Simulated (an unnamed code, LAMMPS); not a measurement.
**amorphous film on crystalline C, (100) (216 atoms): close-ups with forces and charges**

The cell holds 216 atoms: 216 C. Cell: a = 10.698 Å, b = 10.698 Å, c = 22.983 Å, α = 90.0°, β = 90.0°, γ = 90.0°. It derives from C (diamond C). A 3 x 3 x 3 block of diamond C (a = 3.566 Å) with its (100) planes normal to z; the lower 33 % held fixed, the rest melted at 8000 K for 10 ps and cooled to 300 K at 100 K/ps with the Tersoff potential (Tersoff, Phys. Rev. B 39, 5566 (1989)); then all atoms free for 10 ps at 300 K, under 12 Å of vacuum. Regions: crystal, 72 atoms (72 C); amorphous, 144 atoms (144 C). Vacuum lies along c.

Method: Kohn-Sham DFT, LDA, PAW (set soft_2), plane waves (unnamed code; cutoff 420 eV, Γ point, fermi-dirac smearing of 0.025 eV), at the geometry as built.

The whole cell was solved; only parts of it are printed.

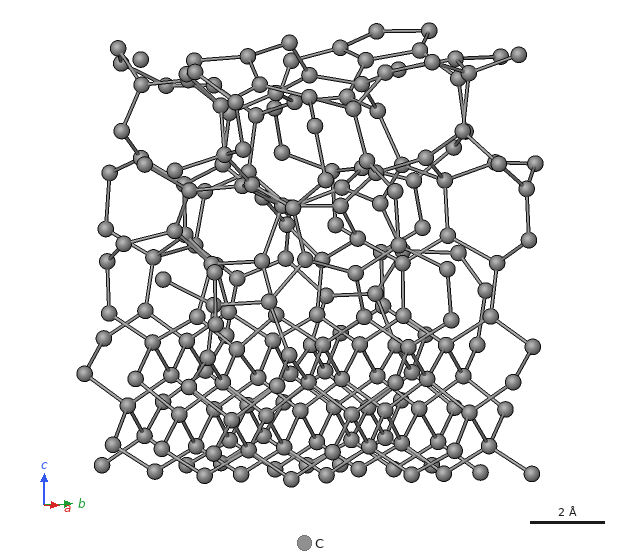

The whole cell (carbon grey). Bonds to atoms that aren't drawn are left out. Some periodic images of atoms are drawn too.

The surroundings of C203, which has 2 bonded neighbours where the commonest count for C is 3, nearest first, numbered as they follow in the input and with coordinates relative to it.

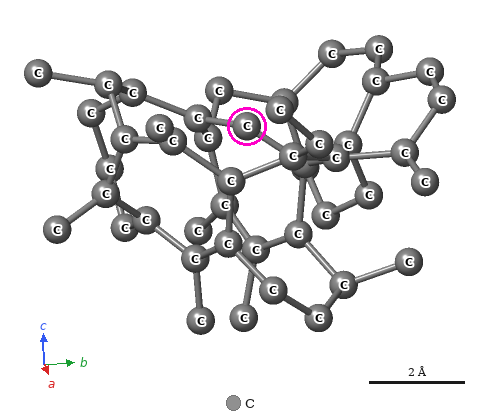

The atoms of the table, within 4.8 Å (arrows a, b, c point along x, y, z); some may hide others; the central atom is ringed.

| atom | x | y | z | distance (Å) | bonds | Fx | Fy | Fz (eV/Å) |
| --- | --- | --- | --- | --- | --- | --- | --- | --- |
| C203 | 0.00 | 0.00 | 0.00 | 0.00 | 2 | -3.21 | -2.82 | -1.13 |
| C109 | -1.11 | -0.94 | -0.04 | 1.45 | 3 | 4.49 | 0.70 | 1.81 |
| C174 | 0.11 | 1.20 | -0.84 | 1.47 | 4 | -0.07 | 1.05 | -0.77 |
| C147 | 1.47 | 1.76 | -0.43 | 2.33 | 3 | 1.86 | -0.27 | 0.34 |
| C134 | 2.36 | -0.56 | -0.64 | 2.51 | 3 | -1.97 | -1.73 | 0.19 |
| C146 | -2.31 | -0.63 | -0.75 | 2.51 | 3 | -1.42 | -0.33 | -1.90 |
| C196 | -0.99 | 2.23 | -0.71 | 2.54 | 3 | -0.46 | -0.22 | 2.46 |
| C197 | -1.00 | -2.32 | 0.59 | 2.60 | 3 | 0.62 | 1.47 | -1.64 |
| C98 | 2.50 | 0.75 | -0.12 | 2.62 | 3 | -0.20 | 2.52 | -1.74 |
| C177 | -0.07 | 1.06 | -2.40 | 2.62 | 3 | -1.00 | -0.52 | -0.39 |
| C75 | 0.01 | -2.17 | -1.95 | 2.92 | 3 | -2.41 | -1.14 | -0.67 |
| C154 | 2.03 | -0.61 | -2.06 | 2.96 | 3 | -2.01 | -0.27 | 0.31 |
| C78 | 2.35 | -1.77 | 0.27 | 2.96 | 3 | 3.80 | -0.16 | 0.20 |
| C162 | 1.29 | -2.71 | 0.11 | 3.00 | 3 | 1.48 | 1.74 | 1.26 |
| C145 | 0.76 | -1.21 | -2.65 | 3.01 | 3 | 2.55 | -0.25 | 0.86 |
| C87 | 0.22 | -2.94 | 1.07 | 3.13 | 3 | -0.51 | -4.18 | 0.29 |
| C188 | -1.18 | 0.24 | -2.95 | 3.18 | 3 | -0.15 | 0.57 | 0.13 |
| C179 | -1.34 | 2.88 | 0.56 | 3.22 | 3 | -0.89 | 1.97 | -0.42 |
| C114 | -2.32 | -0.30 | -2.23 | 3.23 | 3 | 1.19 | -0.89 | -0.33 |
| C92 | 0.81 | -3.09 | -1.16 | 3.40 | 3 | -0.27 | 0.51 | -1.73 |
| C184 | -3.55 | -0.26 | -0.02 | 3.56 | 3 | -1.53 | -0.35 | -1.39 |
| C132 | 1.77 | 3.19 | -0.30 | 3.66 | 3 | 0.37 | -0.92 | 2.37 |
| C176 | -1.56 | 2.69 | -1.95 | 3.68 | 3 | -1.02 | -1.73 | 0.47 |
| C117 | -1.99 | -3.12 | -0.04 | 3.70 | 3 | -0.96 | 0.98 | 1.12 |
| C102 | -1.36 | -2.51 | -2.41 | 3.73 | 3 | 0.04 | -0.16 | -1.86 |
| C158 | -2.39 | -2.72 | -1.35 | 3.87 | 3 | 1.13 | 1.61 | -0.54 |
| C119 | -3.73 | 1.13 | -0.37 | 3.92 | 3 | -0.10 | -0.72 | 0.08 |
| C172 | 0.78 | 1.92 | -3.34 | 3.93 | 4 | -0.81 | -0.83 | -0.98 |
| C144 | 3.76 | 1.21 | 0.41 | 3.97 | 3 | 1.22 | 1.01 | 2.41 |
| C80 | 2.76 | 0.26 | -2.95 | 4.05 | 3 | -0.79 | 2.65 | 1.03 |
| C74 | -2.54 | 1.85 | -2.58 | 4.07 | 3 | -1.69 | 1.37 | -1.93 |
| C83 | -0.45 | 3.95 | 0.93 | 4.08 | 3 | 0.39 | -0.01 | 0.19 |
| C82 | 0.60 | -1.11 | -4.03 | 4.23 | 3 | -0.55 | -1.48 | -0.82 |
| C168 | 1.04 | 4.06 | 0.65 | 4.24 | 3 | -0.19 | 1.89 | -2.13 |
| C136 | -2.84 | 3.08 | 0.91 | 4.28 | 3 | 0.03 | -1.68 | -2.58 |
| C133 | 3.65 | -2.16 | 0.86 | 4.33 | 3 | 0.58 | -1.52 | -0.19 |
| C88 | -3.76 | 1.54 | -1.80 | 4.45 | 3 | 2.49 | -0.34 | 1.31 |
| C198 | 2.08 | 1.26 | -3.74 | 4.46 | 3 | 1.87 | -2.18 | 0.69 |
| C163 | 1.20 | 3.28 | -2.80 | 4.48 | 3 | -2.92 | 2.22 | 1.21 |
| C195 | -3.96 | 2.18 | 0.59 | 4.56 | 3 | -1.07 | 3.84 | 0.46 |
| C76 | -1.20 | -0.04 | -4.42 | 4.58 | 3 | 1.78 | 1.14 | 0.60 |
| C166 | 0.27 | -4.42 | 1.38 | 4.64 | 3 | -0.32 | -0.87 | -1.81 |
| C110 | 4.44 | 0.32 | 1.34 | 4.65 | 2 | 0.04 | -1.87 | -3.36 |
| C180 | -3.49 | -0.77 | -3.02 | 4.68 | 3 | 1.01 | 1.83 | -0.88 |
| C112 | 1.40 | -4.19 | -1.76 | 4.75 | 3 | -0.71 | -0.50 | -0.68 |
| C194 | 3.19 | 3.48 | -0.63 | 4.76 | 3 | 2.45 | -1.18 | -2.17 |

The column of bonds counts only the pairs C-C within 1.85 Å; other neighbours, such as metal atoms beside each other in a compound, aren't counted, and periodic images can show an atom twice.

The surroundings of C211, which bears the longest force, nearest first, numbered as they follow in the input and with coordinates relative to it.

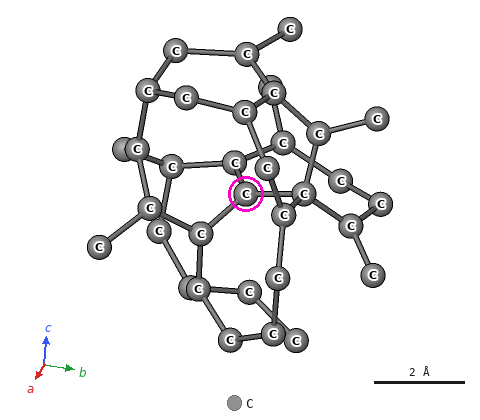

The atoms of the table, within 4.0 Å (arrows a, b, c point along x, y, z); some may hide others; the central atom is ringed.

| atom | x | y | z | distance (Å) | bonds | Fx | Fy | Fz (eV/Å) |
| --- | --- | --- | --- | --- | --- | --- | --- | --- |
| C211 | 0.00 | 0.00 | 0.00 | 0.00 | 3 | -4.94 | -3.27 | -1.19 |
| C204 | 1.07 | -0.72 | -0.63 | 1.44 | 3 | 1.79 | -3.31 | 2.34 |
| C94 | 0.24 | 1.37 | 0.42 | 1.45 | 4 | 2.07 | -1.88 | -0.46 |
| C130 | -1.36 | -0.60 | -0.01 | 1.49 | 3 | 1.63 | 2.67 | -0.20 |
| C158 | 1.78 | 1.26 | 0.63 | 2.27 | 3 | 1.13 | 1.61 | -0.54 |
| C212 | -0.25 | 1.47 | 1.74 | 2.29 | 3 | -1.56 | 1.32 | 2.07 |
| C190 | 1.07 | -0.65 | -2.03 | 2.39 | 3 | 2.83 | 2.58 | -0.66 |
| C215 | -0.27 | 2.40 | -0.43 | 2.46 | 3 | -2.84 | 2.10 | -0.88 |
| C152 | 1.69 | -1.82 | 0.10 | 2.48 | 3 | -1.81 | 1.25 | -0.68 |
| C164 | -1.49 | -2.04 | -0.49 | 2.57 | 4 | -2.84 | 0.62 | 0.25 |
| C129 | -2.58 | 0.22 | 0.06 | 2.59 | 3 | -0.13 | -0.51 | 0.47 |
| C150 | -0.08 | 0.39 | 2.63 | 2.65 | 3 | 0.40 | -2.85 | 0.47 |
| C214 | 0.66 | -2.44 | 0.96 | 2.70 | 3 | 0.49 | 0.30 | -0.91 |
| C200 | -0.15 | -1.07 | -2.70 | 2.91 | 4 | -1.77 | -1.50 | 0.81 |
| C91 | 1.29 | 0.04 | 2.75 | 3.04 | 3 | -1.45 | 0.79 | -1.20 |
| C117 | 2.18 | 0.86 | 1.95 | 3.05 | 3 | -0.96 | 0.98 | 1.12 |
| C101 | -0.62 | -2.98 | 0.19 | 3.05 | 3 | 3.12 | -2.68 | 0.58 |
| C186 | -1.13 | -2.11 | -1.98 | 3.10 | 3 | 0.59 | -1.22 | -0.91 |
| C142 | -1.16 | -0.53 | 2.88 | 3.15 | 3 | -2.73 | -1.65 | 0.52 |
| C137 | -1.04 | 0.10 | -3.01 | 3.19 | 3 | -0.33 | 1.46 | -3.23 |
| C85 | -2.69 | 1.59 | -0.68 | 3.20 | 3 | 0.43 | -1.38 | -0.56 |
| C102 | 2.81 | 1.47 | -0.42 | 3.20 | 3 | 0.04 | -0.16 | -1.86 |
| C115 | -1.72 | 2.75 | -0.54 | 3.29 | 3 | 1.82 | -0.95 | -1.19 |
| C187 | 1.90 | 0.36 | -2.70 | 3.32 | 3 | -1.07 | 1.88 | 1.12 |
| C180 | 0.68 | 3.21 | -1.04 | 3.44 | 3 | 1.01 | 1.83 | -0.88 |
| C169 | 0.78 | -2.31 | 2.54 | 3.52 | 4 | 0.89 | 1.78 | 2.19 |
| C103 | 2.59 | 1.45 | -1.96 | 3.56 | 3 | 0.53 | -1.13 | 1.87 |
| C118 | -0.45 | 2.72 | 2.28 | 3.58 | 3 | 0.52 | 2.49 | 1.70 |
| C99 | -0.71 | -2.06 | 2.87 | 3.60 | 3 | 0.39 | -1.16 | -1.16 |
| C148 | 1.72 | -1.23 | 3.06 | 3.72 | 3 | 3.61 | -0.80 | -0.21 |
| C135 | -3.80 | -0.43 | 0.72 | 3.89 | 3 | 2.39 | 0.38 | 2.38 |
| C93 | 2.85 | -2.65 | -0.49 | 3.92 | 4 | 0.49 | 0.29 | 0.22 |
| C86 | -2.61 | 0.11 | 2.92 | 3.92 | 3 | 1.82 | 0.58 | -1.75 |
| C127 | -0.52 | 1.38 | -3.71 | 3.99 | 3 | 1.59 | 0.20 | 0.43 |

The column of bonds counts only the pairs C-C within 1.85 Å; other neighbours, such as metal atoms beside each other in a compound, aren't counted, and periodic images can show an atom twice.

Local excerpt of 23 atoms (numbers count through the whole input) about C58, picked at random; x, y, z are measured from there.

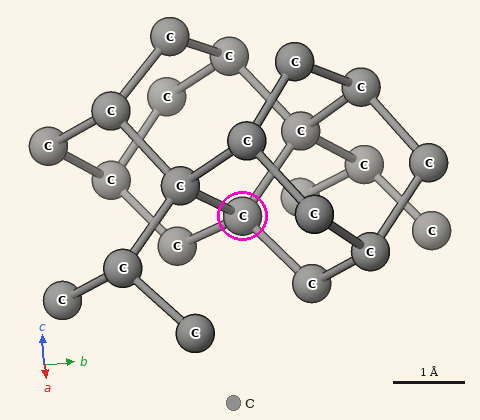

The atoms of the table, within 3.0 Å (arrows a, b, c point along x, y, z); some may hide others; the central atom is ringed.

| atom | x | y | z | distance (Å) | bonds | Fx | Fy | Fz (eV/Å) |
| --- | --- | --- | --- | --- | --- | --- | --- | --- |
| C58 | 0.00 | 0.00 | 0.00 | 0.00 | 4 | -0.66 | 0.36 | 0.02 |
| C63 | 0.85 | 0.90 | -0.78 | 1.46 | 2 | 0.33 | -0.46 | -0.31 |
| C57 | -0.88 | -0.93 | -0.72 | 1.47 | 2 | 0.08 | -0.12 | -0.86 |
| C61 | 0.90 | -0.89 | 0.87 | 1.54 | 4 | 0.74 | -0.22 | 0.86 |
| C59 | -0.93 | 0.93 | 0.88 | 1.58 | 4 | 0.36 | -0.17 | 0.01 |
| C64 | 1.75 | 1.73 | -0.01 | 2.46 | 4 | 0.72 | 2.05 | 1.45 |
| C52 | 0.04 | -1.79 | 1.76 | 2.51 | 4 | -1.79 | 0.62 | -0.32 |
| C38 | -1.78 | 0.01 | 1.77 | 2.51 | 4 | 0.13 | -0.69 | -2.20 |
| C56 | 1.79 | -1.81 | 0.01 | 2.55 | 4 | -1.10 | 0.98 | -1.00 |
| C60 | -0.04 | 1.80 | 1.82 | 2.56 | 4 | 1.16 | -0.84 | -0.08 |
| C32 | -1.84 | -1.78 | -0.01 | 2.56 | 4 | 1.03 | -0.17 | -0.11 |
| C62 | 1.81 | 0.06 | 1.83 | 2.57 | 4 | -1.87 | -1.20 | -0.26 |
| C40 | -1.81 | 1.84 | -0.03 | 2.58 | 4 | 0.09 | -1.01 | 0.84 |
| C185 | -0.83 | -0.86 | 2.50 | 2.77 | 3 | 0.04 | 1.09 | 1.70 |
| C9 | 2.62 | -0.86 | -0.74 | 2.85 | 2 | 1.07 | -0.01 | -0.27 |
| C192 | 0.83 | 0.84 | 2.61 | 2.87 | 3 | -2.20 | -0.74 | 2.16 |
| C55 | 0.87 | -2.66 | -0.76 | 2.90 | 2 | -0.16 | 0.16 | -0.33 |
| C39 | -2.67 | 0.93 | -0.79 | 2.93 | 2 | -0.95 | -0.79 | -0.41 |
| C65 | -0.93 | 2.71 | -0.77 | 2.97 | 2 | 0.27 | 1.07 | -0.01 |
| C11 | 2.66 | 0.94 | 0.96 | 2.97 | 4 | 0.33 | -0.74 | -0.07 |
| C37 | -2.70 | -0.89 | 0.87 | 2.98 | 4 | -0.29 | -0.17 | 0.96 |
| C51 | -0.92 | -2.68 | 0.92 | 2.98 | 4 | 0.58 | -0.37 | -1.27 |
| C69 | 0.92 | 2.66 | 0.96 | 2.98 | 4 | -1.25 | 0.52 | -0.31 |

The column of bonds counts only the pairs C-C within 1.85 Å; other neighbours, such as metal atoms beside each other in a compound, aren't counted, and periodic images can show an atom twice.

Neighbours are counted within 1.85 Å (C-C).

Length of the force by element and coordination:

| element | coordination | atoms | mean length of the force (eV/Å) | spread | least | most |
| --- | --- | --- | --- | --- | --- | --- |
| C | all | 216 | 2.07 | 1.05 | 0.267 | 6.04 |
| C | 2 | 20 | 1.42 | 0.961 | 0.399 | 4.42 |
| C | 3 | 120 | 2.52 | 1.03 | 0.434 | 6.04 |
| C | 4 | 76 | 1.53 | 0.703 | 0.267 | 3.23 |

The force components of 1.3 eV/Å r.m.s. hold both thermal displacement and the mismatch between the potential that made the cell and DFT. The network of bonds at the start is that of the classical potential that made the cell, and needn't be the one that DFT or experiment would give. The main run has no spin polarisation, so any moments at edges, vacancies or dangling bonds can't form in it. Only the Γ point is sampled, in a cell whose shortest periodic width is 11 Å.

Run time: 54 s on 4 threads of Arm Neoverse V2, shared host (unnamed code, SCF, LDA, C, 216 atoms, k-mesh 1×1×1, cutoff 420 eV).

[Hosts, paths, dates, database ids (printed as entryN), source tags and the programs' standing remarks are cut or masked in the printed files.]
